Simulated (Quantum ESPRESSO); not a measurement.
# Monolayer Bi2Te3: surface electronic structure, part 2 of 4

Aim: the bands that angle-resolved photoemission would see on monolayer Bi2Te3, and the vacuum level. Spin–orbit coupling is left out of the bands unless a step names it.

Quantum ESPRESSO 7.5; DFT, PBEsol, plane waves, norm-conserving PseudoDojo pseudopotentials, scalar-relativistic.

So far. Step 2 (The crystal that the slab is cut from: self-consistent …): After 5 cycles the residual stands at 7.6e-4.

### Step 3. Relaxing the atoms

System of this step: Bi2Te3. The cell holds 5 atoms: 3 Te and 2 Bi. Its edges and angles: a = 4.386 Å, b = 4.386 Å, c = 22.553 Å, α = 90.0°, β = 90.0°, γ = 120.0°. It derives from Bi2Te3. How the cell was made: sheets cut from a layered crystal; 1 sheet. Regions: L1, 1 atom (1 Te); L2, 1 atom (1 Bi); L3, 1 atom (1 Te); rest, 2 atoms (1 Bi and 1 Te). Vacuum lies along c.

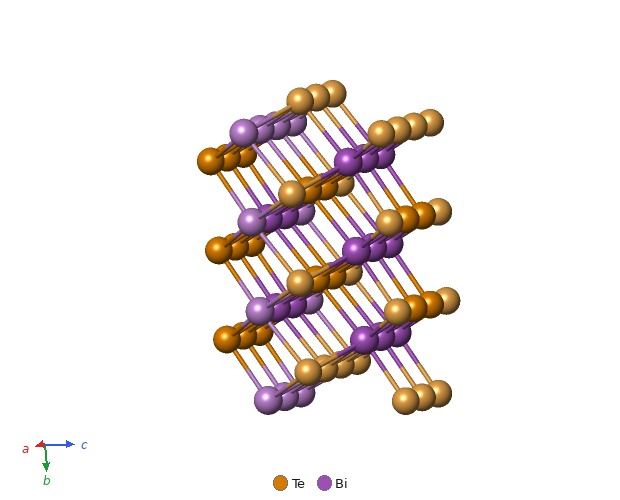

The cell of this step (tellurium orange, bismuth purple). 2×2×1 cells are drawn. Some periodic images of atoms are drawn too.

The cut or typed positions aren't at rest, and spectra shift with geometry, so the relaxation comes first. A dispersion term is on.

relax.in

```
&control
  calculation = 'relax'
  prefix = 'pes'
  outdir = './tmp'
  pseudo_dir = './pp'
  tprnfor = .true.
  nstep = 45
  forc_conv_thr = 0.00117
/
&system
  ibrav = 0
  nat = 5
  ntyp = 2
  ecutwfc = 80.0
  ecutrho = 320.0
  occupations = 'smearing'
  nbnd = 47
  smearing = 'fd'
  degauss = 0.00147
  vdw_corr = 'dft-d3'
  dftd3_version = 4
/
&electrons
  conv_thr = 3e-08
  mixing_beta = 0.3
  electron_maxstep = 120
  mixing_mode = 'local-TF'
/
&ions
/
ATOMIC_SPECIES
Te 127.6000 Te.upf
Bi 208.9804 Bi.upf
CELL_PARAMETERS angstrom
 4.386000000 0.000000000 0.000000000
 -2.193000000 3.798387421 0.000000000
 0.000000000 0.000000000 22.553090333
ATOMIC_POSITIONS crystal
Te 0.333333333 0.666666667 0.667451339
Bi 0.000000000 0.000000000 0.590148769
Te 0.666666667 0.333333333 0.500000000
Bi 0.333333333 0.666666667 0.409851231
Te 0.000000000 0.000000000 0.332548661
K_POINTS automatic
6 6 1 0 0 0
```

Launch:

```sh
OMP_NUM_THREADS=1 mpirun -n 4 pw.x -nk 4 -in relax.in > relax.out
```

The program printed:

```text
[banner, memory and clock lines left out]
Program PWSCF v.7.5 starts

          URL

     Message from routine setup:
     using ibrav=0 with symmetry is DISCOURAGED, use correct ibrav instead

     G-vector sticks info

     bravais-lattice index     =            0
     lattice parameter (alat)  =       8.2883  a.u.
     unit-cell volume          =    2535.5405 (a.u.)^3
     number of atoms/cell      =            5
     number of atomic types    =            2
     number of electrons       =        78.00
     number of Kohn-Sham states=           47
     kinetic-energy cutoff     =      80.0000  Ry
     charge density cutoff     =     320.0000  Ry
     scf convergence threshold =      3.0E-08
     mixing beta               =       0.3000
     number of iterations used =            8  local-TF  mixing
     energy convergence thresh.=      1.0E-04
     force convergence thresh. =      1.2E-03
     Exchange-correlation= PBESOL
                           (   1   4  10   8   0   0   0)
     nstep                     =           45

     celldm(1)=   8.288339  celldm(2)=   0.000000  celldm(3)=   0.000000
     celldm(4)=   0.000000  celldm(5)=   0.000000  celldm(6)=   0.000000

     crystal axes: (cart. coord. in units of alat)
               a(1) = (   1.000000   0.000000   0.000000 )
               a(2) = (  -0.500000   0.866025   0.000000 )
               a(3) = (   0.000000   0.000000   5.142063 )

     reciprocal axes: (cart. coord. in units 2 pi/alat)
               b(1) = (  1.000000  0.577350 -0.000000 )
               b(2) = (  0.000000  1.154701  0.000000 )
               b(3) = (  0.000000 -0.000000  0.194474 )

     PseudoPot. # 1 for Te read from file:
     ./pp/Te.upf
     Pseudo is Norm-conserving + core correction, Zval = 16.0
     Generated using ONCVPSP code by D. R. Hamann
     Using radial grid of 1294 points,  6 beta functions with:
                l(1) =   0
                l(2) =   0
                l(3) =   1
                l(4) =   1
                l(5) =   2
                l(6) =   2

     PseudoPot. # 2 for Bi read from file:
     ./pp/Bi.upf
     Pseudo is Norm-conserving + core correction, Zval = 15.0
     Generated using ONCVPSP code by D. R. Hamann
     Using radial grid of 1472 points,  6 beta functions with:
                l(1) =   0
                l(2) =   0
                l(3) =   1
                l(4) =   1
                l(5) =   2
                l(6) =   2

     atomic species   valence    mass     pseudopotential
     Te               16.00   127.60000     Te( 1.00)
     Bi               15.00   208.98040     Bi( 1.00)

     12 Sym. Ops., with inversion, found ( 6 have fractional translation)

   Cartesian axes

     site n.     atom                  positions (alat units)
         1        Te     tau(   1) = (  -0.0000000   0.5773503   3.4320771  )
         2        Bi     tau(   2) = (   0.0000000   0.0000000   3.0345824  )
         3        Te     tau(   3) = (   0.5000000   0.2886751   2.5710317  )
         4        Bi     tau(   4) = (  -0.0000000   0.5773503   2.1074810  )
         5        Te     tau(   5) = (   0.0000000   0.0000000   1.7099863  )

     DFT-D3 Dispersion Correction (3-body terms):
       Reference C6 values for interpolation:

         atom   Coordination number   C6
         Te         0.000           851.07
         Te         0.981           850.20
         Te         1.964           837.16
         Bi         0.000          1235.06
         Bi         0.982          1188.09
         Bi         1.966          1132.10
         Bi         2.950          1067.76

       Values used:

         atom   Coordination number  R0_AB[au]  C6      C8
         Te         2.793            3.676    837.16  84978.10
         Bi         5.283            3.890   1067.76 147315.96
         Te         4.604            3.676    837.16  84978.05
         Bi         5.283            3.890   1067.76 147315.96
         Te         2.793            3.676    837.16  84978.10

         Molecular C6 ( Ry / a.u.^6 ) =     23149.02

     number of k points=     7  Fermi-Dirac smearing, width (Ry)=  0.0015
                       cart. coord. in units 2pi/alat
        k(    1) = (   0.0000000   0.0000000   0.0000000), wk =   0.0555556
        k(    2) = (   0.0000000   0.1924501   0.0000000), wk =   0.3333333
        k(    3) = (   0.0000000   0.3849002   0.0000000), wk =   0.3333333
        k(    4) = (   0.0000000  -0.5773503   0.0000000), wk =   0.1666667
        k(    5) = (   0.1666667   0.2886751   0.0000000), wk =   0.3333333
        k(    6) = (   0.1666667   0.4811252   0.0000000), wk =   0.6666667
        k(    7) = (   0.3333333   0.5773503   0.0000000), wk =   0.1111111

     Dense  grid:   245097 G-vectors     FFT dimensions: (  48,  48, 243)

     Initial potential from superposition of free atoms

     starting charge      77.9979, renormalised to      78.0000

     negative rho (up, down):  4.925E-05 0.000E+00
     Starting wfcs are   45 randomized atomic wfcs +    2 random wfcs

     per-process dynamical memory:   218.9 Mb

     Self-consistent Calculation

     iteration #  1     ecut=    80.00 Ry     beta= 0.30
     Davidson diagonalization with overlap
     ethr =  1.00E-02,  avg # of iterations =  4.9

     Threshold (ethr) on eigenvalues was too large:
     Diagonalizing with lowered threshold

     Davidson diagonalization with overlap
     ethr =  1.52E-04,  avg # of iterations =  5.9

     negative rho (up, down):  6.334E-06 0.000E+00

     total energy              =    -955.98666785 Ry
     estimated scf accuracy    <       0.11243937 Ry

     iteration #  2     ecut=    80.00 Ry     beta= 0.30
     Davidson diagonalization with overlap
     ethr =  1.44E-04,  avg # of iterations =  1.0

     total energy              =    -955.96527063 Ry
     estimated scf accuracy    <       0.06426658 Ry

     iteration #  3     ecut=    80.00 Ry     beta= 0.30
     Davidson diagonalization with overlap
     ethr =  8.24E-05,  avg # of iterations =  3.0

     total energy              =    -955.97323053 Ry
     estimated scf accuracy    <       0.00245264 Ry

     iteration #  4     ecut=    80.00 Ry     beta= 0.30
     Davidson diagonalization with overlap
     ethr =  3.14E-06,  avg # of iterations =  7.6

     total energy              =    -955.97325018 Ry
     estimated scf accuracy    <       0.00059754 Ry

     iteration #  5     ecut=    80.00 Ry     beta= 0.30
     Davidson diagonalization with overlap
     ethr =  7.66E-07,  avg # of iterations =  2.0

     total energy              =    -955.97334210 Ry
[...]
smearing contrib. (-TS)   =      -0.00000000 Ry
     internal energy E=F+TS    =    -955.97573391 Ry

     The total energy is F=E-TS. E is the sum of the following terms:
     one-electron contribution =   -3541.68575477 Ry
     hartree contribution      =    1782.30366889 Ry
     xc contribution           =    -232.12533475 Ry
     ewald contribution        =    1035.65098311 Ry
     DFT-D3 Dispersion         =      -0.11929637 Ry

     convergence has been achieved in  10 iterations

     Forces acting on atoms (cartesian axes, Ry/au):

[...]
atom    3 type  1   force =     0.00000000    0.00000000    0.00000000
     atom    4 type  2   force =     0.00000000    0.00000000    0.00280185
     atom    5 type  1   force =    -0.00000000    0.00000000   -0.00252368

     Total force =     0.005333     Total SCF correction =     0.000095
     Energy error            =      2.6E-04 Ry
     Gradient error          =      2.8E-03 Ry/Bohr

     number of scf cycles    =   9
     number of bfgs steps    =   8

     energy             old  =    -955.9754708700 Ry
     energy             new  =    -955.9757339053 Ry

     CASE: energy            _new < energy            _old

     new trust radius        =       0.0081730256 bohr
     new conv_thr            =       0.0000000007 Ry

ATOMIC_POSITIONS (crystal)
[...]
Te               0.6666666670        0.3333333330        0.5000000000
Bi               0.3333333330        0.6666666670        0.4125867648
Te              -0.0000000000       -0.0000000000        0.3377166234

     XML data file
     NEW-OLD atomic charge density approx. for the potential

     negative rho (up, down):  1.376E-06 0.000E+00

     per-process dynamical memory:   240.8 Mb

     Self-consistent Calculation

     iteration #  1     ecut=    80.00 Ry     beta= 0.30
[...]
Threshold (ethr) on eigenvalues was too large:
     Diagonalizing with lowered threshold

     Davidson diagonalization with overlap
     ethr =  4.52E-08,  avg # of iterations =  2.3

     negative rho (up, down):  9.737E-07 0.000E+00

     total energy              =    -955.97578363 Ry
     estimated scf accuracy    <       0.00003462 Ry

     iteration #  2     ecut=    80.00 Ry     beta= 0.30
     Davidson diagonalization with overlap
     ethr =  4.44E-08,  avg # of iterations =  1.0

     negative rho (up, down):  1.009E-06 0.000E+00

     total energy              =    -955.97577888 Ry
     estimated scf accuracy    <       0.00002054 Ry

     iteration #  3     ecut=    80.00 Ry     beta= 0.30
     Davidson diagonalization with overlap
     ethr =  2.63E-08,  avg # of iterations =  1.9

     negative rho (up, down):  9.659E-07 0.000E+00

     total energy              =    -955.97578106 Ry
     estimated scf accuracy    <       0.00000042 Ry

     iteration #  4     ecut=    80.00 Ry     beta= 0.30
     Davidson diagonalization with overlap
     ethr =  5.37E-10,  avg # of iterations =  3.3

     negative rho (up, down):  1.030E-06 0.000E+00

     total energy              =    -955.97578109 Ry
     estimated scf accuracy    <       0.00000018 Ry

     iteration #  5     ecut=    80.00 Ry     beta= 0.30
     Davidson diagonalization with overlap
     ethr =  2.25E-10,  avg # of iterations =  2.0

     negative rho (up, down):  8.662E-07 0.000E+00

     total energy              =    -955.97578110 Ry
     estimated scf accuracy    <       0.00000004 Ry

     iteration #  6     ecut=    80.00 Ry     beta= 0.30
     Davidson diagonalization with overlap
     ethr =  5.14E-11,  avg # of iterations =  1.7

     negative rho (up, down):  5.389E-07 0.000E+00

     total energy              =    -955.97578109 Ry
     estimated scf accuracy    <       0.00000002 Ry

     iteration #  7     ecut=    80.00 Ry     beta= 0.30
     Davidson diagonalization with overlap
     ethr =  1.93E-11,  avg # of iterations =  2.0

     negative rho (up, down):  5.461E-08 0.000E+00

     total energy              =    -955.97578110 Ry
     estimated scf accuracy    <          2.6E-09 Ry

     iteration #  8     ecut=    80.00 Ry     beta= 0.30
     Davidson diagonalization with overlap
     ethr =  3.33E-12,  avg # of iterations =  2.1

     End of self-consistent calculation

          k = 0.0000 0.0000 0.0000 ( 30655 PWs)   bands (ev):

[...]
2.4469   2.4469   3.2181   3.5295   3.5295   5.8991   6.0738

          k = 0.0000 0.1925 0.0000 ( 30647 PWs)   bands (ev):

[...]
2.8308   2.9808   3.6102   3.9447   4.3612   5.8233   6.2508

          k = 0.0000 0.3849 0.0000 ( 30642 PWs)   bands (ev):

[...]
3.1944   3.4487   4.2168   4.6625   4.9854   5.4941   6.7405

          k = 0.0000-0.5774 0.0000 ( 30624 PWs)   bands (ev):

[...]
3.2413   3.3819   4.3519   4.6954   4.9428   5.7073   6.8468

          k = 0.1667 0.2887 0.0000 ( 30616 PWs)   bands (ev):

[...]
3.2667   3.2797   3.9639   4.9590   4.9943   5.9152   5.9841

          k = 0.1667 0.4811 0.0000 ( 30653 PWs)   bands (ev):

[...]
-21.6117 -21.6028 -21.5991 -21.5943 -21.5921 -21.5873 -21.5857 -21.5843
   -21.5824 -10.3286  -9.9878  -9.2244  -8.6902  -8.4203  -3.3421  -2.6039
    -2.1573  -1.9356  -1.3198  -0.9253   0.0389   0.3827   0.6845   2.8396
     3.3254   3.4993   4.5384   5.1788   5.4207   5.6561   6.9322

          k = 0.3333 0.5774 0.0000 ( 30660 PWs)   bands (ev):

   -35.0078 -35.0046 -35.0046 -34.9973 -34.9973 -34.9972 -34.9972 -34.9777
   -34.9777 -34.9777 -34.9777 -34.9770 -34.9770 -34.9678 -34.9678 -21.6095
   -21.6095 -21.6083 -21.6019 -21.5892 -21.5892 -21.5892 -21.5879 -21.5842
   -21.5842  -9.5637  -9.5637  -9.2922  -9.1009  -9.1009  -3.2373  -2.7914
    -2.7914  -2.0872  -1.3132  -1.3132  -0.1546   0.5886   0.5886   3.0460
     3.6129   3.6129   5.0050   5.5428   5.5428   7.2337   7.2337

     the Fermi energy is     1.3539 ev

!    total energy              =    -955.97578110 Ry
     estimated scf accuracy    <          4.4E-10 Ry
     smearing contrib. (-TS)   =      -0.00000000 Ry
     internal energy E=F+TS    =    -955.97578110 Ry

     The total energy is F=E-TS. E is the sum of the following terms:
     one-electron contribution =   -3540.97970405 Ry
     hartree contribution      =    1781.94625968 Ry
     xc contribution           =    -232.12244868 Ry
     ewald contribution        =    1035.29941275 Ry
     DFT-D3 Dispersion         =      -0.11930081 Ry

     convergence has been achieved in   8 iterations

     Forces acting on atoms (cartesian axes, Ry/au):

     atom    1 type  1   force =     0.00000000    0.00000000    0.00090201
     atom    2 type  2   force =    -0.00000000   -0.00000000   -0.00065030
     atom    3 type  1   force =     0.00000000    0.00000000    0.00000000
     atom    4 type  2   force =     0.00000000    0.00000000    0.00065030
     atom    5 type  1   force =     0.00000000    0.00000000   -0.00090201

     Total force =     0.001573     Total SCF correction =     0.000153
     Energy error            =      4.7E-05 Ry
     Gradient error          =      9.0E-04 Ry/Bohr

     bfgs converged in  10 scf cycles and   9 bfgs steps
     (criteria: energy <  1.0E-04 Ry, force <  1.2E-03 Ry/Bohr)

     End of BFGS Geometry Optimization

     Final energy             =    -955.9757811036 Ry

     File ./tmp/pes.bfgs deleted, as requested
Begin final coordinates

ATOMIC_POSITIONS (crystal)
Te               0.3333333330        0.6666666670        0.6622833766
Bi               0.0000000000       -0.0000000000        0.5874132352
Te               0.6666666670        0.3333333330        0.5000000000
Bi               0.3333333330        0.6666666670        0.4125867648
Te              -0.0000000000       -0.0000000000        0.3377166234
End final coordinates

     XML data file, charge density, pseudopotentials, collected wavefunctions

                                        0.00s GPU  (     664 calls)
```

It took 8.4 min on 4 MPI ranks of Intel Xeon 6975P-C (Granite Rapids), shared host.

Relaxation path:

```tsv
step	energy less that of the first step (eV)	largest force (eV/Å)
1	0.0000	0.3321
2	-0.0043	0.2822
3	-0.0082	0.2362
4	-0.0129	0.1712
5	-0.0179	0.1548
6	-0.0223	0.2273
7	-0.0251	0.2346
8	-0.0289	0.1921
9	-0.0325	0.0720
10	-0.0331	0.0232
```

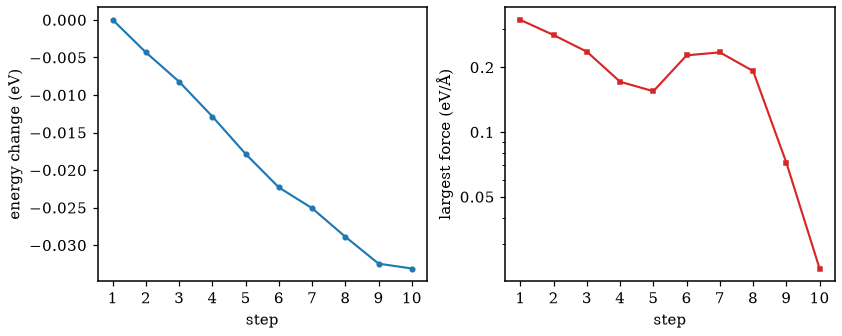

Energy and largest force along the relaxation.

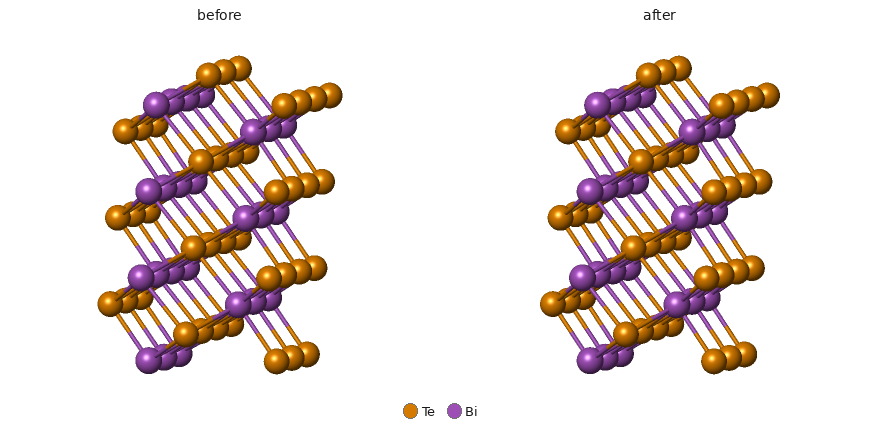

Before and after, at one scale.

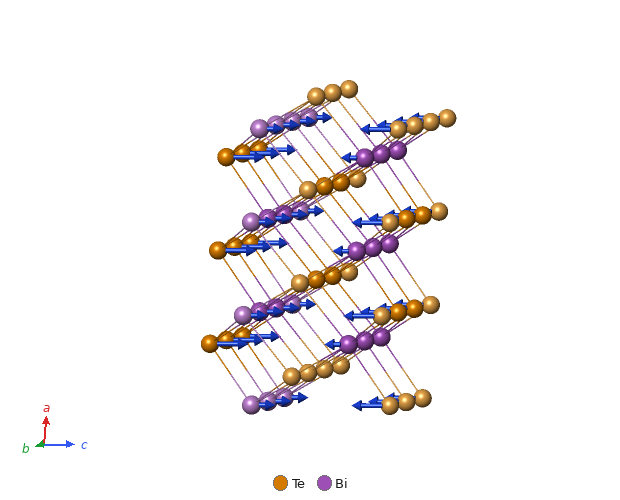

Displacements in the relaxation, exaggerated; the longest in the cell stands for 0.12 Å. 2×2×1 cells are drawn. Some periodic images of atoms are drawn too.

The atoms that moved most (Å):

```tsv
atom	dx	dy	dz	length
Te1	0.000	0.000	-0.117	0.117
Te5	0.000	0.000	0.117	0.117
Bi4	0.000	0.000	0.062	0.062
Bi2	0.000	0.000	-0.062	0.062
```

The relaxed structure:

```cif
data_structure
_symmetry_space_group_name_H-M 'P 1'
_symmetry_Int_Tables_number 1
_cell_length_a 4.3860
_cell_length_b 4.3860
_cell_length_c 22.5531
_cell_angle_alpha 90.000
_cell_angle_beta 90.000
_cell_angle_gamma 120.000
_cell_volume 375.73
loop_
_atom_site_label
_atom_site_type_symbol
_atom_site_fract_x
_atom_site_fract_y
_atom_site_fract_z
_atom_site_occupancy
Te1 Te 0.33333 0.66667 0.66228 1
Bi2 Bi 0.00000 0.00000 0.58741 1
Te3 Te 0.66667 0.33333 0.50000 1
Bi4 Bi 0.33333 0.66667 0.41259 1
Te5 Te 0.00000 0.00000 0.33772 1
```

Numbers from this step:

| Item | Value |
| --- | --- |
| free energy | -13006.7131 eV |
| Fermi energy | 1.354 eV |
| gap on the k-mesh | 0.8571 eV |

The relaxation ends 6.6 meV an atom lower, with a largest force of 0.023 eV/Å.

[end of part 2 of 4]

[Logs are printed without paths, hosts, clocks, repeated set-up lines and the standing remarks that a program may print on its own settings, such as how far it seeks lower states.]

[Hosts, paths, dates, database ids (printed as entryN), source tags and the programs' standing remarks are cut or masked in the printed files.]

[Maps of the electrostatic potential energy from the unnamed code leave out the sawtooth potential of an applied field or a dipole correction, so their vacuum need not be flat; work functions include it.]
